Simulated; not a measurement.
Run report: MgHTeI, single-point calculation

- system: MgHTeI, SMILES [TeH][Mg][I]
- method: RKS wB97M-V/def2-TZVPP

The geometry is a minimum found at another level. The geometry comes from this level: PBE0-D4/def2-TZVP.

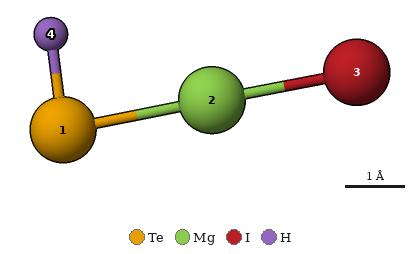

The structure (ball-and-stick view, seen at a tilt; atoms are numbered from 1 in the order of the input). Sticks mark near contacts. Bond lengths as drawn: H–Te 1.66 Å, I–Mg 2.54 Å and Mg–Te 2.61 Å.

### Input file
```yaml
crystal:
  periodic: [false, false, false]
  atoms:
    - {symbol: Te, position_ang: [-2.006483, 0.068300, 0.071608]}
    - {symbol: Mg, position_ang: [0.550918, -0.358365, 0.391718]}
    - {symbol: I, position_ang: [3.033082, -0.783821, 0.716109]}
    - {symbol: H, position_ang: [-1.577507, 1.073886, -1.179435]}
basis:
  gaussian: {orbitals: def2-TZVPP}
hamiltonian: {xc: {name: wB97M-V}}
```

Machine: 2 threads of Arm Neoverse V1, 23 GiB of memory available, shared host.

Launch command:
```bash
dft run in.yaml --threads 2 --pin off --events-out ev --progress --plain --max-ram 4352MiB
```

### The program's output
```
Functional definition: wB97M-V
  name "wB97M-V"
  cite "Mardirossian & Head-Gordon, J. Chem. Phys. 144, 214110 (2016) doi:10.1063/1.4952647"
  cite "Becke, J. Chem. Phys. 107, 8554 (1997) doi:10.1063/1.475007"
  cite "Vydrov & Van Voorhis, J. Chem. Phys. 133, 244103 (2010) doi:10.1063/1.3521275"
  # Of w^i u^j: cxij and so on, Table III.
  parameter omega = 0.3/bohr
  parameter cx = 0.15
  parameter cx01 = 1.007
  parameter cx10 = 0.259
  parameter css00 = 0.443
  parameter css04 = -1.437
  parameter css10 = -4.535
  parameter css20 = -3.390
  parameter css43 = 4.278
  parameter cos00 = 1.000
  parameter cos10 = 1.358
  parameter cos20 = 2.924
  parameter cos21 = -8.812
  parameter cos60 = -1.390
  parameter cos61 = 9.142
  parameter b = 6.0
  parameter c = 0.01
  gx(w, u) = 1 - cx + cx01*u + cx10*w
  gss(w, u) = css00 + css04*u^4 + css10*w + css20*w^2 + css43*w^4*u^3
  gos(w, u) = cos00 + cos10*w + (cos20 + cos21*u)*w^2 + (cos60 + cos61*u)*w^6
  exchange = spin_sum(e_x_unif_sr(omega)*gx(b97_w, b97_u_x)) + cx*exact_x_sr(omega) + exact_x_lr(omega)
  correlation = spin_sum(e_c_pw_mod_same_spin*gss(b97_w, b97_u_same))
      + integral(e_c_pw_mod_opposite_spin*gos(b97_w_opposite, b97_u_opposite)) + vv10(b, c)
1147 factors; their error is unknown
245 factors; integrals over basis functions are off by at most 2.3e-5 eV
mean field evaluation 1: about -20855.5056 eV, gradient 1.4e1 eV
mean field evaluation 2: about -20856.0974 eV, gradient 1.3e1 eV
mean field evaluation 4: about -20856.4012 eV, gradient 6.6e-1 eV
mean field evaluation 8: about -20856.6141 eV, gradient 5.1e-1 eV
mean field evaluation 16: about -20856.6143 eV, gradient 7.1e-5 eV
mean field -20856.61429520 eV, -766.4664382275 hartree, gradient 7.1e-5 eV, S^2 0.000000; 0 other end points of the search recorded, 0 dependent functions left out
reference -20856.61433801 eV, -766.4664398011 hartree; 31, 31 occupied and 115, 115 virtual orbitals, 1147 factors
Total energy: -20856.61433801 eV, -766.4664398011 hartree
```

### Results in brief

- outcome: converged
- total energy: −20856.6143 eV
- SCF solution under orbital rotations: stable
- wall time: 11 s (CPU time 21 s)
- peak memory: 0.47 GiB
